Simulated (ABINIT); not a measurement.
# Phonons q calculation of HfB₂ (part 1 of 2)

The run: phonons q calculation of HfB₂ (P6/mmm, 3 atoms in the cell). Method and program: Kohn-Sham DFT of a periodic cell, LDA, JTH PAW LDA v2.0, no spin polarisation (ABINIT 10.8.3).

The structure derives from an entry of the Crystallography Open Database.

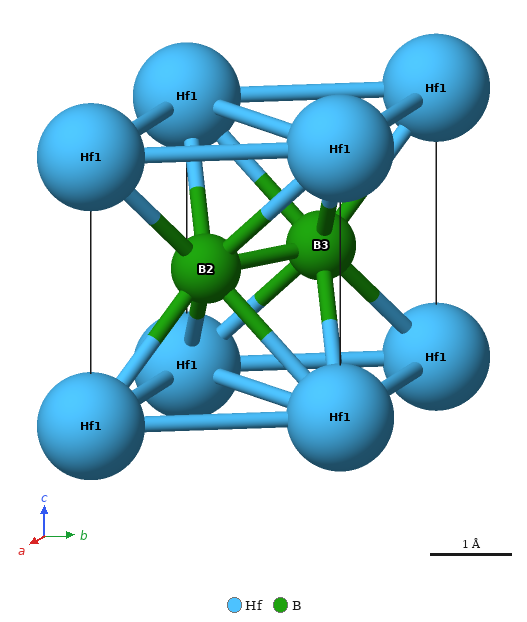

The structure as given in the input (ball-and-stick view of the cell of the calculation, seen slightly off an axis; atoms are numbered from 1 in the order of the input). An atom can appear more than once, as a periodic image. Near neighbours in the periodic cell (some may lie outside the picture): Hf has 12 B at 2.51 Å and 6 Hf at 3.14 Å; B has 3 B at 1.81 Å and 6 Hf at 2.51 Å.

Input:
```
ndtset 2

pp_dirpath "./"
pseudos "Hf.LDA_PW-JTH.xml, B.LDA_PW-JTH.xml"

acell 5.9337400313 5.9337400314 6.5762469137
rprim
     1.0000000000     0.0000000000     0.0000000000
    -0.5000000000     0.8660254038     0.0000000000
     0.0000000000     0.0000000000     1.0000000000
ntypat 2
znucl 72 5
natom 3
typat 1 2 2
xred
            0.0            0.0            0.0
            2/3            1/3            1/2
            1/3            2/3            1/2

ecut 13.0
pawecutdg 26.0

ngkpt 8 8 6
nshiftk 1
shiftk 0.0 0.0 0.5

ixc 7

nband 17
occopt 3
tsmear 0.05 eV

nstep 80

prteig 0
prtebands 0
prtwf 0
prtden 0
prtpot 0

kptopt1 1
tolvrs1 1.0e-11
prtwf1 1
tolwfr1 1.0e-14
nbdbuf1 4
nline1 6

rfphon2 1
rfatpol2 1 3
rfdir2 1 1 1
getwfk2 1
kptopt2 3
nqpt2 1
qpt2 1/2 0.0 0.0
tolvrs2 1.0e-8
```

Command:
```bash
abinit run.abi > log 2>&1
```

What the program printed:
```
.Version 10.8.3 of ABINIT
 DATASET    1 : space group P6/m m m (#191); Bravais hP (primitive hexag.)
================================================================================
 Values of the parameters that define the memory need for DATASET  1.
     intxc =       0    ionmov =       0      iscf =      17    lmnmax =      18
     lnmax =       6     mgfft =      24  mpssoang =       3    mqgrid =    3001
     natom =       3  nloc_mem =       2    nspden =       1   nspinor =       1
    nsppol =       1      nsym =      24    n1xccc =       1    ntypat =       2
    occopt =       3   xclevel =       1
       mpw =         460          nfft =        9600          nkpt =          30
 PAW method is used; the additional fine FFT grid is defined by:
   mgfftf=        32    nfftf =     28800
================================================================================
================================================================================

 DATASET    2 : space group P6/m m m (#191); Bravais hP (primitive hexag.)
================================================================================
 Values of the parameters that define the memory need for DATASET  2 (RF).
     intxc =       0      iscf =       7    lmnmax =      18     lnmax =       6
     mgfft =      24  mpssoang =       3    mqgrid =    3001     natom =       3
  nloc_mem =       2    nspden =       1   nspinor =       1    nsppol =       1
      nsym =      24    n1xccc =       1    ntypat =       2    occopt =       3
   xclevel =       1
      nfft =       13824          nkpt =         384
================================================================================
================================================================================

--------------------------------------------------------------------------------
------------- Echo of variables that govern the present computation ------------
--------------------------------------------------------------------------------
 -outvars: echo values of preprocessed input variables --------
            acell      5.9337400313E+00  5.9337400314E+00  6.5762469137E+00 Bohr
              amu      1.78490000E+02  1.08110000E+01
             ecut      1.30000000E+01 Hartree
           getwfk1          0
           getwfk2          1
             iscf1         17
             iscf2          7
              ixc           7
           jdtset        1    2
                       outvar_i_n : Printing only first  50 k-points.
           kptopt1          1
           kptopt2          3
         kptrlatt        8    0    0      0    8    0      0    0    6
          kptrlen      3.94574815E+01
            natom           3
            nband1         17
            nband2         17
           nbdbuf1          4
           nbdbuf2          2
           ndtset           2
            ngfft1         20      20      24
            ngfft2         24      24      24
          ngfftdg          30      30      32
             nkpt1         30
             nkpt2        384
            nline1          6
            nline2          4
             nqpt1          0
             nqpt2          1
            nstep          80
             nsym          24
           ntypat           2
                       prtocc : prtvol=0, do not print more k-points.
           occopt           3
        optdriver1          0
        optdriver2          1
        pawecutdg      2.60000000E+01 Hartree
           prtden           0
        prtebands           0
           prteig           0
            prtwf1          1
            prtwf2          0
              qpt1     0.00000000E+00  0.00000000E+00  0.00000000E+00
              qpt2     5.00000000E-01  0.00000000E+00  0.00000000E+00
           rfphon1          0
           rfphon2          1
            rprim      1.0000000000E+00  0.0000000000E+00  0.0000000000E+00
                      -5.0000000000E-01  8.6602540380E-01  0.0000000000E+00
                       0.0000000000E+00  0.0000000000E+00  1.0000000000E+00
           shiftk      0.00000000E+00  0.00000000E+00  5.00000000E-01
          spgroup         191
           tolvrs1     1.00000000E-11
           tolvrs2     1.00000000E-08
           tolwfr1     1.00000000E-14
           tolwfr2     0.00000000E+00
           tsmear      1.83746611E-03 Hartree
            typat      1  2  2
           useylm           1
                       outvars : Printing only first  50 k-points.
           xangst      0.0000000000E+00  0.0000000000E+00  0.0000000000E+00
                       1.5699999989E+00  9.0643992204E-01  1.7399999988E+00
                      -1.7639417414E-11  1.8128798441E+00  1.7399999988E+00
            xcart      0.0000000000E+00  0.0000000000E+00  0.0000000000E+00
                       2.9668700156E+00  1.7129232022E+00  3.2881234569E+00
                      -3.3333667932E-11  3.4258464045E+00  3.2881234569E+00
             xred      0.0000000000E+00  0.0000000000E+00  0.0000000000E+00
                       6.6666666667E-01  3.3333333333E-01  5.0000000000E-01
                       3.3333333333E-01  6.6666666667E-01  5.0000000000E-01
            znucl       72.00000    5.00000

================================================================================

 chkinp: Checking input parameters for consistency, jdtset=   1.

 chkinp: Checking input parameters for consistency, jdtset=   2.

================================================================================
== DATASET  1 ==================================================================

--- !DatasetInfo
iteration_state: {dtset: 1, }
dimensions: {natom: 3, nkpt: 30, mband: 17, nsppol: 1, nspinor: 1, nspden: 1, mpw: 460, }
cutoff_energies: {ecut:  13.0, pawecutdg:  26.0, }
electrons: {nelect:   1.80000000E+01, charge:   0.00000000E+00, occopt:   3.00000000E+00, tsmear:   1.83746611E-03, }
meta: {optdriver: 0, ionmov: 0, optcell: 0, iscf: 17, paral_kgb: 0, }
...

 Exchange-correlation functional for the present dataset will be:
  LDA: Perdew-Wang 92 LSD fit to Ceperley-Alder data - ixc=7
  J.P.Perdew and Y.Wang, PRB 45, 13244 (1992)

 Real(R)+Recip(G) space primitive vectors, cartesian coordinates (Bohr,Bohr^-1):
 R(1)=  5.9337400  0.0000000  0.0000000  G(1)=  0.1685278  0.0972996  0.0000000
 R(2)= -2.9668700  5.1387696  0.0000000  G(2)=  0.0000000  0.1945991  0.0000000
 R(3)=  0.0000000  0.0000000  6.5762469  G(3)=  0.0000000  0.0000000  0.1520624
 Unit cell volume ucvol=  2.0052373E+02 bohr^3
 Angles (23,13,12)=  9.00000000E+01  9.00000000E+01  1.20000000E+02 degrees

 Coarse grid specifications (used for wave-functions):

 getcut: wavevector=  0.0000  0.0000  0.0000  ngfft=  20  20  24
         ecut(hartree)=     13.000   => boxcut(ratio)=   2.07666

 Fine grid specifications (used for densities):

 getcut: wavevector=  0.0000  0.0000  0.0000  ngfft=  30  30  32
         ecut(hartree)=     26.000   => boxcut(ratio)=   2.11992

--- Pseudopotential description ------------------------------------------------
- pspini: atom type   1  psp file is ./Hf.LDA_PW-JTH.xml
 Pseudopotential format is: paw10
 basis_size (lnmax)=  6 (lmn_size= 18), orbitals=   0   0   1   1   2   2
 Spheres core radius: rc_sph= 2.41119446
 Shapefunction is SIN type: shapef(r)=[sin(pi*r/rshp)/(pi*r/rshp)]**2
 Radius for shape functions =  2.41119446
 Compensation charge density is not taken into account in XC energy/potential

- pspini: atom type   2  psp file is ./B.LDA_PW-JTH.xml
 Pseudopotential format is: paw10
 basis_size (lnmax)=  4 (lmn_size=  8), orbitals=   0   0   1   1
 Spheres core radius: rc_sph= 1.70616958
 Shapefunction is SIN type: shapef(r)=[sin(pi*r/rshp)/(pi*r/rshp)]**2
 Radius for shape functions =  1.40269776
 Compensation charge density is not taken into account in XC energy/potential

   1.79086329E+03                                ecore*ucvol(ha*bohr**3)
--------------------------------------------------------------------------------

================================================================================

--- !BeginCycle
iteration_state: {dtset: 1, }
solver: {iscf: 17, nstep: 80, nline: 6, wfoptalg: 10, }
tolerances: {tolwfr: 1.00E-14, tolvrs: 1.00E-11, }
...

     iter   Etot(hartree)      deltaE(h)  residm     nres2
 ETOT  1  -55.691250177284    -5.569E+01 1.894E+00 3.935E+00
 ETOT  2  -56.153759686183    -4.625E-01 8.062E-04 1.058E-01
 ETOT  3  -56.153428511616     3.312E-04 4.006E-05 1.254E-02
 ETOT  4  -56.153418568608     9.943E-06 1.462E-06 1.116E-04
 ETOT  5  -56.153418204422     3.642E-07 1.340E-07 9.957E-06
 ETOT  6  -56.153418208728    -4.306E-09 2.230E-09 1.626E-07
 ETOT  7  -56.153418208128     6.002E-10 1.122E-10 1.099E-08
 ETOT  8  -56.153418208131    -2.650E-12 6.365E-12 5.351E-10
 ETOT  9  -56.153418208129     1.499E-12 1.888E-13 2.979E-11
 ETOT 10  -56.153418208129     3.340E-13 9.983E-15 1.024E-12

 At SCF step   10  max residual=  9.98E-15 < tolwfr=  1.00E-14 AND nres2   =  1.02E-12 < tolvrs=  1.00E-11 =>converged.

 Cartesian components of stress tensor (hartree/bohr^3)
  sigma(1 1)=  3.76486467E-04  sigma(3 2)=  0.00000000E+00
  sigma(2 2)=  3.76486464E-04  sigma(3 1)=  0.00000000E+00
  sigma(3 3)=  4.17412201E-04  sigma(2 1)=  4.36999884E-13

--- !ResultsGS
iteration_state: {dtset: 1, }
comment   : Summary of ground state results
lattice_vectors:
- [  5.9337400,   0.0000000,   0.0000000, ]
- [ -2.9668700,   5.1387696,   0.0000000, ]
- [  0.0000000,   0.0000000,   6.5762469, ]
lattice_lengths: [   5.93374,    5.93374,    6.57625, ]
lattice_angles: [ 90.000,  90.000, 120.000, ] # degrees, (23, 13, 12)
lattice_volume:   2.0052373E+02
convergence: {deltae:  3.340E-13, res2:  1.024E-12, residm:  9.983E-15, diffor: null, }
etotal    :  -5.61534182E+01
entropy   :   0.00000000E+00
fermie    :   1.11073365E-01
cartesian_stress_tensor: # hartree/bohr^3
- [  3.76486467E-04,   4.36999884E-13,   0.00000000E+00, ]
- [  4.36999884E-13,   3.76486464E-04,   0.00000000E+00, ]
- [  0.00000000E+00,   0.00000000E+00,   4.17412201E-04, ]
pressure_GPa:  -1.1478E+01
xred      :
- [  0.0000E+00,   0.0000E+00,   0.0000E+00, Hf]
- [  6.6667E-01,   3.3333E-01,   5.0000E-01,  B]
- [  3.3333E-01,   6.6667E-01,   5.0000E-01,  B]
cartesian_forces: # hartree/bohr
- [ -0.00000000E+00,  -0.00000000E+00,  -0.00000000E+00, ]
- [ -0.00000000E+00,  -0.00000000E+00,  -0.00000000E+00, ]
- [ -0.00000000E+00,  -0.00000000E+00,  -0.00000000E+00, ]
force_length_stats: {min:   0.00000000E+00, max:   0.00000000E+00, mean:   0.00000000E+00, }
...

 Integrated electronic density in atomic spheres:
 ------------------------------------------------
 Atom  Sphere_radius  Integrated_density
    1        2.41119          9.72689062
    2        1.70617          1.84823887
    3        1.70617          1.84823887

================================================================================

 ----iterations are completed or convergence reached----

 Mean square residual over all n,k,spin=   52.603E-16; max=  99.834E-16
 reduced coordinates (array xred) for    3 atoms
       0.000000000000      0.000000000000      0.000000000000
       0.666666666667      0.333333333333      0.500000000000
       0.333333333333      0.666666666667      0.500000000000
 rms dE/dt=  0.0000E+00; max dE/dt=  0.0000E+00; dE/dt below (all hartree)
    1       0.000000000000      0.000000000000      0.000000000000
    2       0.000000000000      0.000000000000      0.000000000000
    3       0.000000000000      0.000000000000      0.000000000000

 cartesian coordinates (angstrom) at end:
    1      0.00000000000000     0.00000000000000     0.00000000000000
    2      1.56999999891948     0.90643992204053     1.73999999882018
    3     -0.00000000001764     1.81287984408106     1.73999999882018

 cartesian forces (hartree/bohr) at end:
    1     -0.00000000000000    -0.00000000000000    -0.00000000000000
    2     -0.00000000000000    -0.00000000000000    -0.00000000000000
    3     -0.00000000000000    -0.00000000000000    -0.00000000000000
 frms,max,avg= 0.0000000E+00 0.0000000E+00   0.000E+00  0.000E+00  0.000E+00 h/b

 cartesian forces (eV/Angstrom) at end:
    1     -0.00000000000000    -0.00000000000000    -0.00000000000000
    2     -0.00000000000000    -0.00000000000000    -0.00000000000000
    3     -0.00000000000000    -0.00000000000000    -0.00000000000000
 frms,max,avg= 0.0000000E+00 0.0000000E+00   0.000E+00  0.000E+00  0.000E+00 e/A
 length scales=  5.933740031300  5.933740031400  6.576246913700 bohr
              =  3.139999997857  3.139999997910  3.479999997640 angstroms
 Fermi (or HOMO) energy (hartree) =   0.11107   Average Vxc (hartree)=  -0.47050
 Eigenvalues (hartree) for nkpt=  30  k points:
 kpt#   1, nband= 17, wtk=  0.00521, kpt=  0.0000  0.0000  0.0833 (reduced coord)
  -2.15440   -1.01173   -0.99201   -0.99201   -0.38241   -0.03120    0.00922    0.00922
   0.04506    0.22873    0.22873    0.27331    0.27331    0.30312    0.33351    0.33351
   0.39617
      occupation numbers for kpt#   1
   2.00000    2.00000    2.00000    2.00000    2.00000    2.00000    2.00000    2.00000
   2.00000    0.00000    0.00000    0.00000    0.00000    0.00000    0.00000    0.00000
   0.00000
 prteigrs : prtvol=0 or 1, do not print more k-points.

--- !EnergyTerms
iteration_state     : {dtset: 1, }
comment             : Components of total free energy in Hartree
kinetic             :  8.99800938349690E+00
hartree             :  5.71312899587955E+00
xc                  : -1.13258377518710E+01
Ewald energy        : -4.88499196941104E+01
psp_core            :  8.93092947855939E+00
local_psp           : -1.41320396010361E-01
PAW spherical_terms : -1.94782832589298E+01
internal            : -5.61532932429858E+01
'-kT*entropy'       : -1.24656455983311E-04
total_energy        : -5.61534178994418E+01
total_energy_eV     : -1.52801234349369E+03
...

--- !EnergyTermsDC
iteration_state     : {dtset: 1, }
comment             : '"Double-counting" decomposition of free energy'
band_energy         : -1.12830022725671E+01
Ewald energy        : -4.88499196941104E+01
psp_core            :  8.93092947855939E+00
xc_dc               : -1.00996139196524E+01
PAW spherical_terms :  5.14831285609766E+00
internal            : -5.61532935516729E+01
'-kT*entropy'       : -1.24656455983311E-04
total_energy_dc     : -5.61534182081289E+01
total_energy_dc_eV  : -1.52801235189350E+03
...

--- !EnergyTermsWithPAWCore
iteration_state     : {dtset: 1, }
comment             : 'Components of total free energy, including PAW core contributions'
Total energy        : -1.51188663976749E+04
Total energy DC     : -1.51188663979836E+04
Total energy (eV)   : -4.11405313148516E+05
Total energy DC (eV): -4.11405313156916E+05
...

 Cartesian components of stress tensor (hartree/bohr^3)
  sigma(1 1)=  3.76486467E-04  sigma(3 2)=  0.00000000E+00
  sigma(2 2)=  3.76486464E-04  sigma(3 1)=  0.00000000E+00
  sigma(3 3)=  4.17412201E-04  sigma(2 1)=  4.36999884E-13

-Cartesian components of stress tensor (GPa)         [Pressure= -1.1478E+01 GPa]
- sigma(1 1)=  1.10766143E+01  sigma(3 2)=  0.00000000E+00
- sigma(2 2)=  1.10766142E+01  sigma(3 1)=  0.00000000E+00
- sigma(3 3)=  1.22806909E+01  sigma(2 1)=  1.28569805E-08

================================================================================
== DATASET  2 ==================================================================

--- !DatasetInfo
iteration_state: {dtset: 2, }
dimensions: {natom: 3, nkpt: 384, mband: 17, nsppol: 1, nspinor: 1, nspden: 1, mpw: 460, }
cutoff_energies: {ecut:  13.0, pawecutdg:  26.0, }
electrons: {nelect:   1.80000000E+01, charge:   0.00000000E+00, occopt:   3.00000000E+00, tsmear:   1.83746611E-03, }
meta: {optdriver: 1, rfphon: 1, }
...

 mkfilename : getwfk/=0, take file _WFK from output of DATASET   1.

 Exchange-correlation functional for the present dataset will be:
  LDA: Perdew-Wang 92 LSD fit to Ceperley-Alder data - ixc=7
  J.P.Perdew and Y.Wang, PRB 45, 13244 (1992)
```
